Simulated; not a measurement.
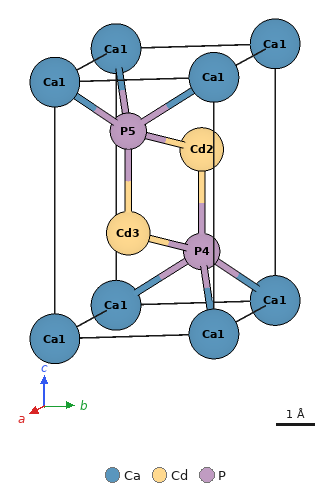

Figure 1. The structure (ball-and-stick view of the cell of the calculation, seen slightly off an axis; atoms are numbered from 1 in the order of the input). An atom can appear more than once, as a periodic image.

**Single-point calculation of CaCd2P2**

- system: CaCd2P2 (P-3m1, 5 atoms in the cell)
- method: DFT, r2SCAN, plane waves, norm-conserving potentials, no spin polarisation

The structure derives from an entry of the Crystallography Open Database. The geometry comes from this level: r2SCAN. It belongs to a series of runs on one base structure; here: hamiltonian.pseudopotentials = nc. Figures and captions count atoms from 1; the log counts them from 0 in places.

Input
```yaml
crystal:
  lattice:
    - [4.2883000901, 0.0, 0.0]
    - [-2.144150045, 3.7137768171, 0.0]
    - [0.0, 0.0, 7.0413065322]
  atoms:
    - { symbol: Ca, position: [0.0, 0.0, 0.0] }
    - { symbol: Cd, position: [0.3333333333, 0.6666666667, 0.6382130178] }
    - { symbol: Cd, position: [0.6666666667, 0.3333333333, 0.3617869822] }
    - { symbol: P, position: [0.3333333333, 0.6666666667, 0.2408415278] }
    - { symbol: P, position: [0.6666666667, 0.3333333333, 0.7591584722] }
kpoints:
  mp_grid: { grid: [6, 6, 4] }
hamiltonian:
  xc: r2scan
  pseudopotentials: { kind: nc }
scf:
  occupations: { method: fixed }
  n_extra_bands: 5
output:
  forces: true
  stress: true
  eigenvalues: true
```

Run as:
```bash
dft run input.yaml --threads 4 --pin off --max-ram 4608MiB --backend cpu --events-out ev --progress --plain --runs-dir out
```

Output
```
scf.n_extra_bands = 5 over 30 filled bands (N_el = 60.0): the run solves 35 bands
Engine: dft, aarch64-unknown-linux-gnu
Pseudopotentials: kind: nc
Pseudopotential: Ca, nc, valence charge 10, recommended cutoff 1260 eV (normal), Ca.nc.paw
Pseudopotential: Cd, nc, valence charge 20, recommended cutoff 1306.15 eV (normal), Cd.nc.paw
Pseudopotential: P, nc, valence charge 5, recommended cutoff 560 eV (normal), P.nc.paw
Functional definition: r2SCAN
  parameter k0 = 0.174
  parameter k1 = 0.065
  parameter a1 = 4.9479
  exchange = r2scan_x(k0 = k0, k1 = k1, a1 = a1)
  correlation = r2scan_c
Crystal: 5 atoms, lattice volume = 112.138 Å³
Basis set: ecut = 1306.15 eV, 12089 PW (Γ), exchange–correlation on 216×216×360 points (64 copies of the dense FFT grid, shifted against one another)
Bands: 35, of which v1, the nominal top of the filled ones, is band 30 counted from 1 (29 counted from 0)
Symmetry: 12 space group operations
Space group: P-3m1 (ITA 164), of the structure as read, at distance tolerance 4.8e-5 Å
k-points: 24 of 144
Non-local potential: Ca, projectors of the file, l = 0: 2, l = 1: 2, l = 2: 2
Non-local potential: Cd, projectors of the file, l = 0: 2, l = 1: 2, l = 2: 2, l = 3: 1
Non-local potential: P, projectors of the file, l = 0: 2, l = 1: 2, l = 2: 2
Initial density: superposition of atomic densities (chi_scale 0.1, normalization cell, long waves kept (reshape's long-wave potential 0.10 eV rms))
Initial wavefunctions: pseudopotential atomic-orbital guess
Functional: x = r2scan, c = r2scan; τ floored in thin density (d = 2e-4 eV/Å³)
SCF iter   1: F=—  HF=-10681.419004 eV  |F-HF|=—  |Δ(HF+E_count)|=         —  Δρ=4.84e-2  dr2=1.20e1  dr2_τ=1.57e0  ethr=3.10e-3  ⟨swp⟩=12.2  Hψ=5553  notcnv=0  defer=68
preconditioner: auto → Resta (q_TF=auto, 2.458 Å⁻¹)  ε∞=7.1  [insulator: Δε(μ)=1.095 eV  Ē_g=8.527 eV  n_scr=22 (ndim 8)  ℏωp=21.0 eV  f_vac=0.006  ε∞_Penn≈7.1]
SCF iter   2: F=—  HF=-10679.280127 eV  |F-HF|=—  |Δ(HF+E_count)|=    2.14e0  Δρ=2.37e-2  dr2=2.26e0  dr2_τ=1.20e0  ethr=3.10e-3  ⟨swp⟩=6.8  Hψ=2155  notcnv=0  defer=71
SCF iter   3: F=—  HF=-10678.904067 eV  |F-HF|=—  |Δ(HF+E_count)|=   3.76e-1  Δρ=7.43e-3  dr2=9.57e-2  dr2_τ=3.60e-1  ethr=3.10e-3  ⟨swp⟩=6.0  Hψ=1754  notcnv=0  defer=66
SCF iter   4: F=—  HF=-10678.916172 eV  |F-HF|=—  |Δ(HF+E_count)|=   1.21e-2  Δρ=3.23e-3  dr2=1.25e-2  dr2_τ=2.00e-2  ethr=1.59e-4  ⟨swp⟩=5.0  Hψ=1927  notcnv=0  defer=76
SCF iter   5: F=—  HF=-10678.918142 eV  |F-HF|=—  |Δ(HF+E_count)|=   1.97e-3  Δρ=9.15e-4  dr2=8.35e-4  dr2_τ=1.47e-3  ethr=2.08e-5  ⟨swp⟩=3.3  Hψ=1618  notcnv=0  defer=72
SCF iter   6: F=—  HF=-10678.918233 eV  |F-HF|=—  |Δ(HF+E_count)|=   9.09e-5  Δρ=2.67e-4  dr2=1.06e-4  dr2_τ=1.87e-4  ethr=1.39e-6  ⟨swp⟩=3.2  Hψ=1815  notcnv=0  defer=71
SCF iter   7: F=—  HF=-10678.918238 eV  |F-HF|=—  |Δ(HF+E_count)|=   4.65e-6  Δρ=7.16e-5  dr2=4.65e-6  dr2_τ=3.06e-6  ethr=1.77e-7  ⟨swp⟩=2.2  Hψ=1204  notcnv=0  defer=71
SCF iter   8: F=—  HF=-10678.918075 eV  |F-HF|=—  |Δ(HF+E_count)|=   1.63e-4  Δρ=1.43e-5  dr2=2.69e-7  dr2_τ=2.65e-7  ethr=7.74e-9  ⟨swp⟩=2.8  Hψ=1367  notcnv=0  defer=70
SCF iter   9: F=-10678.918075 eV  HF=-10678.918075 eV  |F-HF|=1.14e-9  |Δ(HF+E_count)|=   1.69e-7  Δρ=4.64e-6  dr2=2.22e-8  dr2_τ=4.73e-8  ethr=1.67e-10  ⟨swp⟩=24.5  Hψ=8308  notcnv=0
SCF 1 converged in 9 iterations: F = -10678.918075 eV  dr2 = 2.22e-8
```

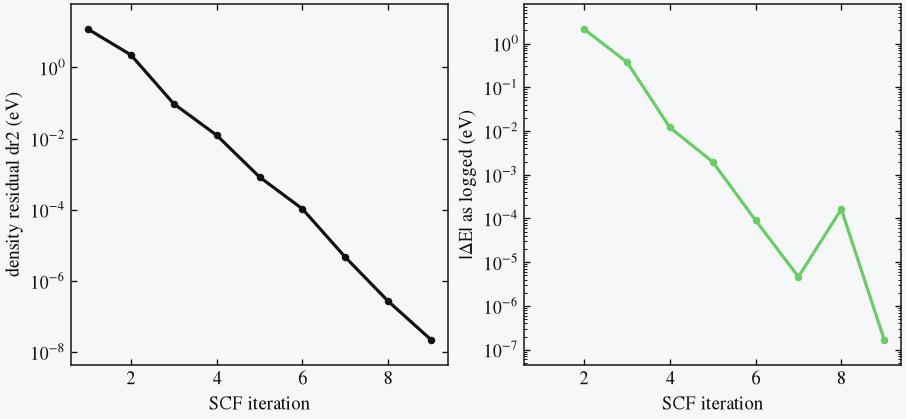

Figure 2. Convergence of the self-consistent field: density residual dr2 and size of the energy change against the SCF iteration. The residual falls at every step.

```
SCF converged after 9 iterations
Free energy (F): -10678.918075 eV
Harris-Foulkes:  -10678.918075 eV  (|F-HF|=1.14e-9)
Internal energy: -10678.918075 eV  (E = F + TS)
E sigma→0 (E₀):  -10678.918075 eV
Fermi energy:    9.553732 eV
--- Per-component energies (eV) ---
  E_band       = -1107.439064
  E_kinetic    = 3823.628699
  E_local      = -11612.580543  (includes V_loc(G=0)·N_el)
  E_nonlocal   = 494.479913
  E_hartree    = 3848.552432
  E_xc         = -1308.888099
  E_vxc        = -1623.698800  (∫ρ·V_xc dr)
  E_vtau       = 113.629111  (kinetic-family band-sum trace: ∫τ·v_τ [+ j·A + Jᵃ·Aᵃ] dr)
  E_ewald      = -5924.110478
  E_smearing   = -0.000000  (= −TS)
  E_closure    = -0.000000  (closes the sum)
  Σ components = -10678.918075   (vs F -10678.918075, Δ=0.00e0)
--- Forces (eV/Å), atoms counted from 1 ---
  atom   1  Ca     0.00000000    -0.00000000     0.00000000
  atom   2  Cd    -0.00000000    -0.00000000     0.00300510
  atom   3  Cd     0.00000000     0.00000000    -0.00300510
  atom   4  P     -0.00000000    -0.00000000     0.00296196
  atom   5  P      0.00000000     0.00000000    -0.00296196
  max |Σ_I F_I| component: 1.85e-17 eV/Å
--- Stress (GPa, compression-positive) ---
       -0.041789       0.000000       0.000000
       -0.000000      -0.041789       0.000000
        0.000000       0.000000      -0.036614
  P = ⅓ Tr σ = -0.0401 GPa (-0.401 kbar)
--- Band table (eV; the first three rows and the last of 24) ---
  k-point 0: bands = ["-95.8869", "-95.8856", "-56.0516", "-56.0429", "-56.0402", "-56.0402", "-56.0332", "-56.0332", "-33.0043", "-13.1773", "-13.1019", "-13.1019", "-1.9322", "-1.3619", "0.2885", "0.2885", "0.3351", "0.3351", "0.6723", "0.6723", "0.8543", "1.0202", "1.0202", "1.1115", "4.5880", "8.3462", "8.3462", "9.4867", "9.5537", "9.5537", "10.8883", "11.0341", "12.4133", "12.6522", "12.6522"]
  k-point 1: bands = ["-95.8869", "-95.8856", "-56.0516", "-56.0429", "-56.0402", "-56.0402", "-56.0332", "-56.0332", "-33.0043", "-13.1775", "-13.1019", "-13.1019", "-1.8352", "-1.4247", "0.2847", "0.2847", "0.3371", "0.3371", "0.6766", "0.6766", "0.8218", "0.9457", "1.0172", "1.0172", "5.0852", "8.4771", "8.4771", "8.5280", "9.3317", "9.3317", "11.0187", "11.6473", "12.7345", "12.7345", "12.7547"]
  k-point 2: bands = ["-95.8869", "-95.8856", "-56.0516", "-56.0429", "-56.0402", "-56.0402", "-56.0332", "-56.0332", "-33.0043", "-13.1776", "-13.1019", "-13.1019", "-1.6279", "-1.5971", "0.2810", "0.2810", "0.3391", "0.3391", "0.6808", "0.6808", "0.7049", "0.8870", "1.0142", "1.0142", "5.7411", "7.6706", "8.7374", "8.7374", "8.9895", "8.9895", "11.0752", "11.8095", "12.7390", "12.7390", "13.9980"]
  k-point 23: bands = ["-95.8862", "-95.8862", "-56.0492", "-56.0492", "-56.0413", "-56.0349", "-56.0349", "-56.0325", "-33.0010", "-13.1622", "-13.1406", "-13.1406", "-1.2564", "-1.2564", "0.3933", "0.5303", "0.5624", "0.5624", "0.6485", "0.7527", "0.7527", "0.9093", "1.6365", "1.6365", "4.8157", "4.8157", "6.0774", "6.8733", "8.0160", "8.0160", "12.1333", "12.1333", "13.5790", "13.9447", "13.9447"]
```

Results in brief

| quantity | value |
| --- | --- |
| outcome | converged |
| space group (tolerance 0.01 Å) | P-3m1 (164) |
| electrons treated | 60 |
| free energy | −10678.9181 eV |
| Fermi energy | 9.554 eV |
| gap on the k-point mesh | 1.33 eV |
| pressure | −0.04 GPa |
| largest force (length of the vector) | 0.003 eV/Å |
| hardware | 4 threads of Arm Neoverse V1, 112 GiB of memory available, shared host |
| wall time | 24 s (CPU time 90 s) |
| peak memory | 1.9 GiB |

Notes

Settings chosen away from the usual ones: hamiltonian.pseudopotentials = nc.
